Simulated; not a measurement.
# ZrCl+ (singlet): trial inputs and their diagnosis

3 inputs are run for ZrCl+ (singlet) as typed; the log has to tell whether the result can be used and what must change.

Method: the settings change from run to run; program: unnamed code, Gaussian basis.

16 further runs of the same task are left out: 7 for a known fault of the program, 1 that didn't finish, 8 set aside as unsound or not needed.

### 1 What is computed

The geometry is a PBE0/def2-TZVP stationary point (not a proven minimum) of the parent state, kept for this charge and spin. No spin-orbit coupling is included. Elements past krypton take def2 core potentials.

2 atoms, charge 1, spin multiplicity 1.

Atoms are counted from 1 here; the program's logs count them from 0.

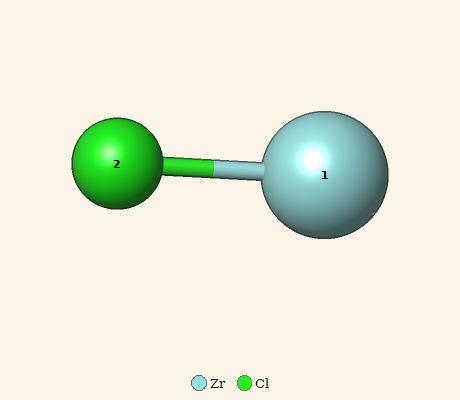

The geometry (zirconium light teal, chlorine green); atoms are numbered from 1 in the order of the file.

Coordinates:

```
Zr    0.0000    0.0000    0.0000
Cl    0.0000    0.0000    2.2270
```

### 2 Input 1

Input file in.yaml:

```yaml
crystal:
  periodic: [false, false, false]
  atoms:
    - {symbol: Zr, position_ang: [0.000000, 0.000000, 0.000000]}
    - {symbol: Cl, position_ang: [0.000000, 0.000000, 2.227000]}
basis:
  gaussian: {orbitals: def2-TZVP}
total_charge: 1
hamiltonian: {xc: pbe0}
correlation: {active_space: {window: {electrons: 2, orbitals: 2}}}
accuracy: high
```

Started as:

```console
$ dft run in.yaml --threads 1 --pin off --events-out ev --progress --plain --max-ram 2393MiB
```

The log of the run:

```text
Error: invalid value for `correlation.active_space`: it starts from restricted Hartree–Fock orbitals; set hamiltonian.xc: hf without magnetization.spin_polarized
```

Wall time 0.03 s (1 thread of Arm Neoverse V1, shared host).

**Diagnosis.** The run was refused. An active space is asked on a functional's orbitals. To mend it, start from Hartree-Fock.

### 3 Input 2

Input file in.yaml:

```yaml
crystal:
  periodic: [false, false, false]
  atoms:
    - {symbol: Zr, position_ang: [0.000000, 0.000000, 0.000000]}
    - {symbol: Cl, position_ang: [0.000000, 0.000000, 2.227000]}
basis:
  gaussian: {orbitals: def2-mTZVP}
total_charge: 1
correlation: {method: fic_mrcisd_q, electrons: outside_noble_gas, active_space: {window: {electrons: 2, orbitals: 2}, states: [{multiplicity: 1, weights: []}]}}
```

Launched as before.

The log of the run:

```text
Error: set 0 has no weights, but each of its states needs one positive weight
```

It took 0.03 s on 1 thread of Arm Neoverse V1, shared host.

Diagnosis: The run was refused. The list of states asked for (weights, spin or count) can't be met. Fix: mend what the message names.

### 4 Input 3

Input file in.yaml:

```yaml
crystal:
  periodic: [false, false, false]
  atoms:
    - {symbol: Zr, position_ang: [0.000000, 0.000000, 0.000000]}
    - {symbol: Cl, position_ang: [0.000000, 0.000000, 2.227000]}
basis:
  gaussian: {orbitals: def2-SVP}
total_charge: 1
correlation: {method: fic_mrcisd_q, electrons: outside_noble_gas, active_space: {window: {electrons: 2, orbitals: 2}, states: [{multiplicity: 1, irrep: E1u, weights: [1]}]}}
```

Same command.

The log of the run:

```text
Functional definition: HF
  name "HF"
  cite "Fock, Z. Phys. 61, 126 (1930) doi:10.1007/BF01340294"
  parent pbe
  exchange = exact_x
  correlation = 0
829 factors; integrals over basis functions are off by at most 2.3e-7 eV
mean field evaluation 1: about -13752.5253 eV, gradient 3.7e1 eV
mean field evaluation 2: about -13752.5321 eV, gradient 3.7e1 eV
mean field evaluation 4: about -13757.8352 eV, gradient 3.5e0 eV
mean field evaluation 8: about -13758.2264 eV, gradient 2.4e-1 eV
mean field evaluation 16: about -13747.3934 eV, gradient 1.8e1 eV
mean field evaluation 32: about -13758.5242 eV, gradient 1.5e-6 eV
mean field evaluation 64: about -13758.5241 eV, gradient 6.1e-2 eV
mean field evaluation 96: about -13758.5338 eV, gradient 1.5e-2 eV
mean field evaluation 128: about -13758.2243 eV, gradient 7.1e-2 eV
mean field -13758.52415219 eV, -505.6164367305 hartree, gradient 1.6e-6 eV, S^2 0.000000; 11 other end points of the search recorded, 0 dependent functions left out; unrestricted orbitals would lower it
reference -13758.52415219 eV, -505.6164367305 hartree; 14, 14 occupied and 35, 35 virtual orbitals, 829 factors
Error: the irrep E1u is not accepted for these orbitals, which take A1, B1, B2, A2, or 1 to 4
```

Wall time 1.7 s (1 thread of Arm Neoverse V1, shared host).

What is wrong: The run stopped with an error. The symmetry label isn't in the molecule's group. Fix: name an irrep that the log lists.

### 5 How the runs ended

| input | level | ended | cause | time |
| --- | --- | --- | --- | --- |
| 1 | CASSCF(2,2)/def2-TZVP | refused | an active space is asked on a functional's orbitals | 0.03 s |
| 2 | MRCISD+Q(2,2)/def2-mTZVP | refused | the list of states asked for (weights, spin or count) can't be met | 0.03 s |
| 3 | MRCISD+Q(2,2)/def2-SVP | stopped by an error | the symmetry label isn't in the molecule's group | 1.7 s |

2 refused, 1 stopped by an error.
